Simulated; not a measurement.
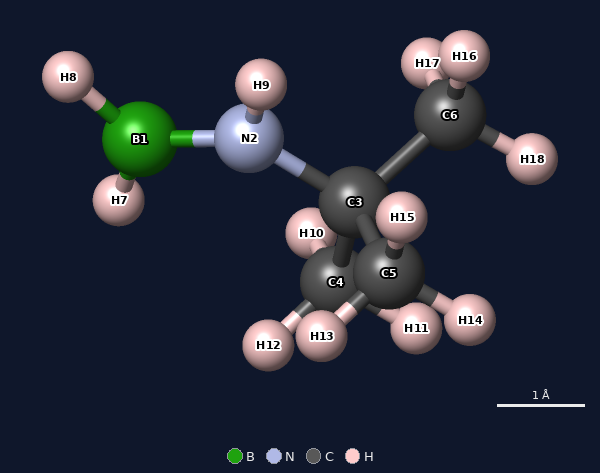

Figure 1. The starting structure (ball-and-stick view, seen at a tilt; atoms are numbered from 1 in the order of the input). Bond lengths as drawn: B–H 1.19 to 1.20 Å, B–N 1.38 Å, C–C 1.52 to 1.53 Å, C–H 1.09 Å, C–N 1.46 Å and H–N 1.01 Å.

# Molecular dynamics of C₄H₁₂BN (part 1 of 3)

- system: C₄H₁₂BN, SMILES BNC(C)(C)C
- method: UKS BLYP-d3bjatm/6-31G*

The geometry comes from this level: PBE0-D4/def2-TZVP. Figures and captions count atoms from 1; the log counts them from 0 in places.

**Input**
```yaml
crystal:
  periodic: [false, false, false]
  atoms:
    - {symbol: B, position_ang: [1.424921, -1.382227, 1.219094]}
    - {symbol: N, position_ang: [0.524286, -0.340860, 1.079829]}
    - {symbol: C, position_ang: [-0.178024, 0.186143, -0.090778]}
    - {symbol: C, position_ang: [0.183756, -0.599137, -1.339043]}
    - {symbol: C, position_ang: [0.215984, 1.651119, -0.269616]}
    - {symbol: C, position_ang: [-1.680639, 0.086250, 0.164909]}
    - {symbol: H, position_ang: [1.763477, -2.039681, 0.280720]}
    - {symbol: H, position_ang: [1.853580, -1.599371, 2.316767]}
    - {symbol: H, position_ang: [0.281505, 0.175119, 1.914072]}
    - {symbol: H, position_ang: [-0.086889, -1.651706, -1.238962]}
    - {symbol: H, position_ang: [-0.355154, -0.185314, -2.193766]}
    - {symbol: H, position_ang: [1.253510, -0.543689, -1.547895]}
    - {symbol: H, position_ang: [1.288691, 1.738786, -0.453801]}
    - {symbol: H, position_ang: [-0.319517, 2.097644, -1.110686]}
    - {symbol: H, position_ang: [-0.024309, 2.231031, 0.626304]}
    - {symbol: H, position_ang: [-1.959080, 0.635568, 1.069067]}
    - {symbol: H, position_ang: [-1.977983, -0.956304, 0.295280]}
    - {symbol: H, position_ang: [-2.245613, 0.507830, -0.669695]}
basis:
  gaussian: {orbitals: "6-31G*"}
magnetization: {spin_polarized: true, initial_magnetization: 0}
hamiltonian: {xc: {name: BLYP}, dispersion: d3bjatm}
md: {timestep: 0.5 fs, n_steps: 30, ensemble: nvt_langevin, temperature: 500, initial_velocities: maxwell_boltzmann, friction: 0.01, seed: 369}
```

Run as:
```bash
dft run in.yaml --threads 4 --pin off --events-out ev --progress --plain --max-ram 11315MiB
```

**Output**
```
Functional definition: BLYP
  name "BLYP"
  cite "Becke, Phys. Rev. A 38, 3098 (1988) doi:10.1103/PhysRevA.38.3098"
  cite "Lee, Yang & Parr, Phys. Rev. B 37, 785 (1988) doi:10.1103/PhysRevB.37.785"
  parameter beta = 0.0042
  parameter a = 0.04918
  parameter b = 0.132
  parameter c = 0.2533
  parameter d = 0.349
  exchange = b88_x(beta = beta)
  correlation = lyp_c(a = a, b = b, c = c, d = d)
1525 factors; their error is unknown
mean field evaluation 1: about -6490.9483 eV, gradient 5.9e1 eV
mean field evaluation 2: about -6457.4644 eV, gradient 9.7e1 eV
mean field evaluation 4: about -6507.0163 eV, gradient 5.4e0 eV
mean field evaluation 8: about -6507.1523 eV, gradient 1.7e-1 eV
mean field evaluation 16: about -6507.0480 eV, gradient 1.8e-4 eV
mean field -6507.04795804 eV, -239.1296018225 hartree, gradient 2.5e-5 eV, S^2 0.000000; 0 other end points of the search recorded, 0 dependent functions left out
the calculation of the forces begins
reference -6507.04828588 eV, -239.1296138703 hartree; 24, 24 occupied and 90, 90 virtual orbitals, 1525 factors
md step     0: t =     0.00 fs  T =   472.2 K  F+E_penalty+E_count = -6507.88803828 eV  E_kin = 1.098710 eV  (31 SCF iters)
these checks for a lower state are left out or cut short: starts, cluster_reference, orbital_swaps, neighbouring_geometries, increment
1525 factors; their error is unknown
mean field -6507.04742089 eV, -239.1295820825 hartree, gradient 1.8e-5 eV, S^2 0.000000; 0 other end points of the search recorded, 0 dependent functions left out
the calculation of the forces begins
reference -6507.04774920 eV, -239.1295941479 hartree; 24, 24 occupied and 90, 90 virtual orbitals, 1525 factors
md step     1: t =     0.50 fs  T =   499.4 K  F+E_penalty+E_count = -6507.88506968 eV  E_kin = 1.161956 eV  (32 SCF iters, 3 dispersion substeps)
[... from here on the SCF iterations and repeated set-up lines of each step are left out, up to the last step ...]
md step     2: t =     1.00 fs  T =   479.1 K  F+E_penalty+E_count = -6507.83405160 eV  E_kin = 1.114691 eV  (33 SCF iters, 3 dispersion substeps)
md step     3: t =     1.50 fs  T =   417.3 K  F+E_penalty+E_count = -6507.75217286 eV  E_kin = 0.970943 eV  (33 SCF iters, 3 dispersion substeps)
md step     4: t =     2.00 fs  T =   377.2 K  F+E_penalty+E_count = -6507.66098383 eV  E_kin = 0.877683 eV  (32 SCF iters, 3 dispersion substeps)
md step     5: t =     2.50 fs  T =   351.1 K  F+E_penalty+E_count = -6507.57674655 eV  E_kin = 0.816917 eV  (33 SCF iters, 3 dispersion substeps)
md step     6: t =     3.00 fs  T =   317.7 K  F+E_penalty+E_count = -6507.51188109 eV  E_kin = 0.739128 eV  (33 SCF iters, 3 dispersion substeps)
md step     7: t =     3.50 fs  T =   294.1 K  F+E_penalty+E_count = -6507.46933107 eV  E_kin = 0.684330 eV  (33 SCF iters, 3 dispersion substeps)
md step     8: t =     4.00 fs  T =   282.3 K  F+E_penalty+E_count = -6507.44225319 eV  E_kin = 0.656788 eV  (33 SCF iters, 3 dispersion substeps)
md step     9: t =     4.50 fs  T =   285.4 K  F+E_penalty+E_count = -6507.42820290 eV  E_kin = 0.664131 eV  (32 SCF iters, 3 dispersion substeps)
md step    10: t =     5.00 fs  T =   285.8 K  F+E_penalty+E_count = -6507.42132943 eV  E_kin = 0.665065 eV  (33 SCF iters, 3 dispersion substeps)
md step    11: t =     5.50 fs  T =   281.9 K  F+E_penalty+E_count = -6507.41288510 eV  E_kin = 0.655885 eV  (33 SCF iters, 3 dispersion substeps)
md step    12: t =     6.00 fs  T =   281.5 K  F+E_penalty+E_count = -6507.39250106 eV  E_kin = 0.654989 eV  (33 SCF iters, 3 dispersion substeps)
md step    13: t =     6.50 fs  T =   262.3 K  F+E_penalty+E_count = -6507.35301149 eV  E_kin = 0.610314 eV  (33 SCF iters, 3 dispersion substeps)
md step    14: t =     7.00 fs  T =   246.8 K  F+E_penalty+E_count = -6507.29966591 eV  E_kin = 0.574271 eV  (33 SCF iters, 3 dispersion substeps)
md step    15: t =     7.50 fs  T =   227.5 K  F+E_penalty+E_count = -6507.24216155 eV  E_kin = 0.529403 eV  (33 SCF iters, 3 dispersion substeps)
md step    16: t =     8.00 fs  T =   211.2 K  F+E_penalty+E_count = -6507.20597249 eV  E_kin = 0.491375 eV  (33 SCF iters, 3 dispersion substeps)
md step    17: t =     8.50 fs  T =   225.0 K  F+E_penalty+E_count = -6507.21348070 eV  E_kin = 0.523415 eV  (34 SCF iters, 3 dispersion substeps)
md step    18: t =     9.00 fs  T =   257.4 K  F+E_penalty+E_count = -6507.27100582 eV  E_kin = 0.598976 eV  (33 SCF iters, 3 dispersion substeps)
md step    19: t =     9.50 fs  T =   298.7 K  F+E_penalty+E_count = -6507.35638945 eV  E_kin = 0.694973 eV  (34 SCF iters, 3 dispersion substeps)
md step    20: t =    10.00 fs  T =   332.5 K  F+E_penalty+E_count = -6507.43360128 eV  E_kin = 0.773573 eV  (34 SCF iters, 3 dispersion substeps)
md step    21: t =    10.50 fs  T =   358.5 K  F+E_penalty+E_count = -6507.47704477 eV  E_kin = 0.834189 eV  (33 SCF iters, 3 dispersion substeps)
md step    22: t =    11.00 fs  T =   361.7 K  F+E_penalty+E_count = -6507.47648495 eV  E_kin = 0.841517 eV  (33 SCF iters, 3 dispersion substeps)
md step    23: t =    11.50 fs  T =   373.2 K  F+E_penalty+E_count = -6507.43987869 eV  E_kin = 0.868243 eV  (33 SCF iters, 3 dispersion substeps)
md step    24: t =    12.00 fs  T =   349.9 K  F+E_penalty+E_count = -6507.38245650 eV  E_kin = 0.814073 eV  (34 SCF iters, 3 dispersion substeps)
md step    25: t =    12.50 fs  T =   312.1 K  F+E_penalty+E_count = -6507.32040162 eV  E_kin = 0.726127 eV  (34 SCF iters, 3 dispersion substeps)
md step    26: t =    13.00 fs  T =   290.0 K  F+E_penalty+E_count = -6507.26877788 eV  E_kin = 0.674663 eV  (34 SCF iters, 3 dispersion substeps)
md step    27: t =    13.50 fs  T =   275.2 K  F+E_penalty+E_count = -6507.23643209 eV  E_kin = 0.640253 eV  (33 SCF iters, 3 dispersion substeps)
md step    28: t =    14.00 fs  T =   263.7 K  F+E_penalty+E_count = -6507.22175658 eV  E_kin = 0.613629 eV  (34 SCF iters, 3 dispersion substeps)
md step    29: t =    14.50 fs  T =   268.4 K  F+E_penalty+E_count = -6507.22267173 eV  E_kin = 0.624427 eV  (34 SCF iters, 3 dispersion substeps)
these checks for a lower state are left out or cut short: starts, cluster_reference, orbital_swaps, neighbouring_geometries, increment
1525 factors; their error is unknown
mean field -6506.43938041 eV, -239.1072370072 hartree, gradient 2.3e-5 eV, S^2 0.000000; 0 other end points of the search recorded, 0 dependent functions left out
the calculation of the forces begins
reference -6506.43971826 eV, -239.1072494227 hartree; 24, 24 occupied and 90, 90 virtual orbitals, 1525 factors
1525 factors; their error is unknown
mean field evaluation 256: about -6506.4131 eV, gradient 5.3e0 eV
mean field -6506.43938041 eV, -239.1072370072 hartree, gradient 3.1e-5 eV, S^2 0.000000; 1 other end points of the search recorded, 0 dependent functions left out
the calculation of the forces begins
reference -6506.43971826 eV, -239.1072494227 hartree; 24, 24 occupied and 90, 90 virtual orbitals, 1525 factors
md step    30: t =    15.00 fs  T =   265.6 K  F+E_penalty+E_count = -6507.23857925 eV  E_kin = 0.618048 eV  (34 SCF iters, 3 dispersion substeps)
```

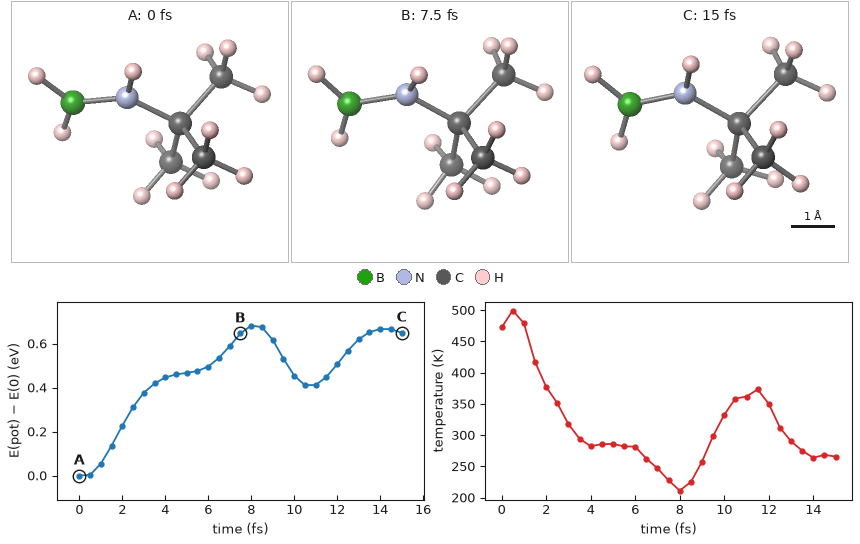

Figure 2. Frames of the molecular dynamics (ball-and-stick, seen at a tilt) above the curves, on which the letters mark them. The trajectory kept here has 31 frames over 15 fs. The temperature starts at 472 K, ranges from 211 to 499 K and averages 292 K over the second half. The potential energy ends 0.649 eV above its first value. After an unweighted best fit of the last frame on the first, the root-mean-square displacement is 0.18 Å, and H7 has moved furthest (0.30 Å).

```
Total energy: -6507.23891710 eV, -239.1366194384 hartree
Atom 0 at     1.509585    -1.370878     1.236808 Å, force     0.338434    -0.291429     0.574114 eV/Å
Atom 1 at     0.482299    -0.428743     1.160801 Å, force    -0.620442     1.166206     0.479708 eV/Å
Atom 2 at    -0.188451     0.124029    -0.114297 Å, force    -0.650081     0.973285     1.297323 eV/Å
Atom 3 at     0.204636    -0.597379    -1.467538 Å, force    -0.685397    -0.390700     0.737687 eV/Å
Atom 4 at     0.213216     1.644497    -0.250163 Å, force    -0.034887    -0.303600    -2.534690 eV/Å
Atom 5 at    -1.793035     0.154925     0.199581 Å, force     1.135364    -0.010569     0.149756 eV/Å
Atom 6 at     2.004399    -1.854557     0.240161 Å, force    -0.245165     0.023533     0.211475 eV/Å
Atom 7 at     1.893479    -1.683638     2.366177 Å, force    -0.058279     0.176200    -0.568880 eV/Å
Atom 8 at     0.218024     0.106716     2.090462 Å, force     0.269994    -1.212656    -2.374781 eV/Å
Atom 9 at    -0.031603    -1.680552    -1.518805 Å, force     0.048420     0.113832     0.565083 eV/Å
Atom 10 at    -0.482741    -0.174204    -2.243823 Å, force     0.893249     0.192800     0.145353 eV/Å
Atom 11 at     1.302907    -0.524778    -1.663890 Å, force    -0.707006     0.378015    -0.182128 eV/Å
Atom 12 at     1.309662     1.820175    -0.384140 Å, force    -0.401254    -0.271330     0.553368 eV/Å
Atom 13 at    -0.204436     1.987250    -1.281141 Å, force     0.241719    -0.163413     1.502773 eV/Å
Atom 14 at    -0.221804     2.261164     0.536481 Å, force     0.076198     0.216723     0.259981 eV/Å
Atom 15 at    -2.006054     0.839518     1.077765 Å, force     0.403338    -0.882318    -0.326138 eV/Å
Atom 16 at    -2.166098    -0.886188     0.389948 Å, force     0.025611     0.753246    -0.159237 eV/Å
Atom 17 at    -2.328174     0.673651    -0.611717 Å, force    -0.029816    -0.467824    -0.330769 eV/Å
Dipole moment:    -0.329151     0.344304    -0.119200 e Å
```

**Trajectory as extended XYZ (Å, eV, eV/Å), 31 frames, from step=0 to step=30**
```
18
Properties=species:S:1:pos:R:3:forces:R:3 step=0 time_fs=0.0 energy=-6507.88804 temperature=472.2
B     1.4249   -1.3822    1.2191    0.3825  -0.4241   0.1073
N     0.5243   -0.3409    1.0798    0.1174  -0.1310   0.0407
C    -0.1780    0.1861   -0.0908   -0.0837   0.0591  -0.1465
C     0.1838   -0.5991   -1.3390    0.0687  -0.1515  -0.2479
C     0.2160    1.6511   -0.2696    0.0891   0.2563  -0.0265
C    -1.6806    0.0862    0.1649   -0.2657  -0.0357   0.0534
H     1.7635   -2.0397    0.2807    0.0349  -0.0658  -0.0804
H     1.8536   -1.5994    2.3168    0.0562  -0.0334   0.1321
H     0.2815    0.1751    1.9141   -0.1493   0.3110   0.4831
H    -0.0869   -1.6517   -1.2390   -0.0729  -0.3162   0.0042
H    -0.3552   -0.1853   -2.1938   -0.1567   0.1108  -0.2828
H     1.2535   -0.5437   -1.5479    0.3134   0.0030  -0.0847
H     1.2887    1.7388   -0.4538    0.3323   0.0567  -0.0565
H    -0.3195    2.0976   -1.1107   -0.1565   0.1646  -0.2558
H    -0.0243    2.2310    0.6263   -0.0655   0.2161   0.2729
H    -1.9591    0.6356    1.0691   -0.1235   0.1683   0.2862
H    -1.9780   -0.9563    0.2953   -0.1201  -0.3165   0.0471
H    -2.2456    0.5078   -0.6697   -0.2005   0.1284  -0.2459
18
Properties=species:S:1:pos:R:3:forces:R:3 step=1 time_fs=0.5 energy=-6507.88507 temperature=499.4
B     1.4315   -1.3850    1.2186    0.2025  -0.1800   0.3079
N     0.5210   -0.3424    1.0812    0.0674   0.2168   0.8041
C    -0.1763    0.1860   -0.0884   -0.1630  -0.0534  -0.3343
C     0.1844   -0.6013   -1.3445    0.3168   0.0969  -0.2164
C     0.2190    1.6505   -0.2682   -0.4666   0.3427  -0.4436
C    -1.6856    0.0891    0.1671   -0.0662  -0.3835  -0.0553
H     1.7743   -2.0360    0.2772    0.0194  -0.0596  -0.0695
H     1.8548   -1.6030    2.3255    0.0236  -0.0132  -0.0280
H     0.2683    0.2066    1.9216    0.1583  -0.3164  -0.2551
H    -0.0843   -1.6514   -1.2433   -0.0990  -0.3859  -0.0264
H    -0.3421   -0.1763   -2.2021   -0.2443   0.0612  -0.2338
H     1.2586   -0.5390   -1.5668    0.1134  -0.0443   0.0511
H     1.2827    1.7519   -0.4412    0.6393   0.0324  -0.1600
H    -0.3295    2.0936   -1.1204    0.1035   0.0058   0.0421
H    -0.0307    2.2369    0.6134   -0.1397   0.2931   0.4745
H    -1.9582    0.6293    1.0687   -0.1963   0.3567   0.4765
H    -1.9989   -0.9529    0.3010    0.0089  -0.2216   0.0164
H    -2.2472    0.5015   -0.6678   -0.2781   0.2522  -0.3502
18
Properties=species:S:1:pos:R:3:forces:R:3 step=2 time_fs=1.0 energy=-6507.83405 temperature=479.1
B     1.4383   -1.3877    1.2184    0.0502   0.0236   0.4872
N     0.5179   -0.3443    1.0830    0.0254   0.5367   1.3963
C    -0.1746    0.1859   -0.0861   -0.2192  -0.1631  -0.5071
C     0.1853   -0.6035   -1.3501    0.5161   0.3489  -0.2224
C     0.2219    1.6500   -0.2671   -0.9518   0.4249  -0.7799
C    -1.6902    0.0923    0.1692    0.0635  -0.7159  -0.1339
H     1.7867   -2.0337    0.2735   -0.0092  -0.0321  -0.0331
H     1.8561   -1.6063    2.3349   -0.0079   0.0066  -0.1888
H     0.2546    0.2379    1.9284    0.4319  -0.8866  -0.8396
H    -0.0812   -1.6518   -1.2489   -0.1245  -0.4434  -0.0531
H    -0.3307   -0.1665   -2.2106   -0.3079  -0.0062  -0.1564
H     1.2632   -0.5341   -1.5867   -0.0641  -0.0892   0.1858
H     1.2788    1.7656   -0.4280    0.8773   0.0096  -0.2534
H    -0.3401    2.0890   -1.1297    0.3518  -0.1247   0.3046
H    -0.0379    2.2431    0.6019   -0.2043   0.3404   0.6218
H    -1.9578    0.6251    1.0701   -0.2487   0.4994   0.6015
H    -2.0194   -0.9507    0.3066    0.1476  -0.0854  -0.0138
H    -2.2501    0.4953   -0.6670   -0.3262   0.3565  -0.4156
18
Properties=species:S:1:pos:R:3:forces:R:3 step=3 time_fs=1.5 energy=-6507.75217 temperature=417.3
B     1.4446   -1.3902    1.2184   -0.0658   0.1869   0.6526
N     0.5149   -0.3465    1.0853    0.0052   0.7912   1.7872
C    -0.1728    0.1859   -0.0837   -0.2683  -0.2775  -0.6648
C     0.1858   -0.6053   -1.3557    0.6851   0.5278  -0.2290
C     0.2248    1.6496   -0.2662   -1.3747   0.5164  -1.0047
C    -1.6945    0.0954    0.1713    0.1495  -0.9824  -0.1787
H     1.7998   -2.0321    0.2701   -0.0449   0.0050   0.0166
H     1.8579   -1.6084    2.3447   -0.0410   0.0241  -0.3496
H     0.2419    0.2663    1.9333    0.6512  -1.3501  -1.2390
H    -0.0770   -1.6542   -1.2544   -0.1431  -0.4306  -0.0853
H    -0.3200   -0.1563   -2.2190   -0.3640  -0.0821  -0.0728
H     1.2671   -0.5298   -1.6056   -0.2174  -0.1270   0.3121
H     1.2767    1.7792   -0.4149    1.0565  -0.0093  -0.3324
H    -0.3508    2.0832   -1.1381    0.5762  -0.2209   0.5233
H    -0.0459    2.2493    0.5930   -0.2456   0.3463   0.6908
H    -1.9574    0.6227    1.0730   -0.2830   0.5992   0.6662
H    -2.0380   -0.9487    0.3127    0.2762   0.0466  -0.0441
H    -2.2536    0.4901   -0.6667   -0.3521   0.4364  -0.4485
18
Properties=species:S:1:pos:R:3:forces:R:3 step=4 time_fs=2.0 energy=-6507.66098 temperature=377.2
B     1.4507   -1.3927    1.2187   -0.1812   0.3518   0.7943
N     0.5116   -0.3487    1.0880    0.0385   0.9536   2.0157
C    -0.1712    0.1863   -0.0812   -0.3104  -0.4036  -0.8108
C     0.1863   -0.6068   -1.3612    0.8295   0.6316  -0.2307
C     0.2277    1.6489   -0.2655   -1.6902   0.6330  -1.1220
C    -1.6984    0.0982    0.1735    0.2027  -1.1294  -0.1428
H     1.8125   -2.0297    0.2668   -0.0780   0.0341   0.0656
H     1.8595   -1.6087    2.3542   -0.0656   0.0321  -0.4927
H     0.2323    0.2913    1.9358    0.8071  -1.7031  -1.4803
H    -0.0732   -1.6587   -1.2592   -0.1437  -0.3404  -0.1259
H    -0.3093   -0.1461   -2.2274   -0.4173  -0.1621   0.0139
H     1.2710   -0.5256   -1.6232   -0.3607  -0.1670   0.4329
H     1.2767    1.7925   -0.4030    1.1419  -0.0323  -0.3862
H    -0.3600    2.0769   -1.1448    0.7605  -0.2844   0.6832
H    -0.0552    2.2555    0.5863   -0.2566   0.3108   0.6901
H    -1.9570    0.6222    1.0787   -0.2891   0.6350   0.6317
H    -2.0545   -0.9460    0.3193    0.3842   0.1432  -0.0739
H    -2.2564    0.4870   -0.6663   -0.3717   0.4971  -0.4621
```

A run of the calculation behind this (18 atoms in its input) took 81 s of wall time on 4 threads of Arm Neoverse V2. The host was shared, and the program was a development build.
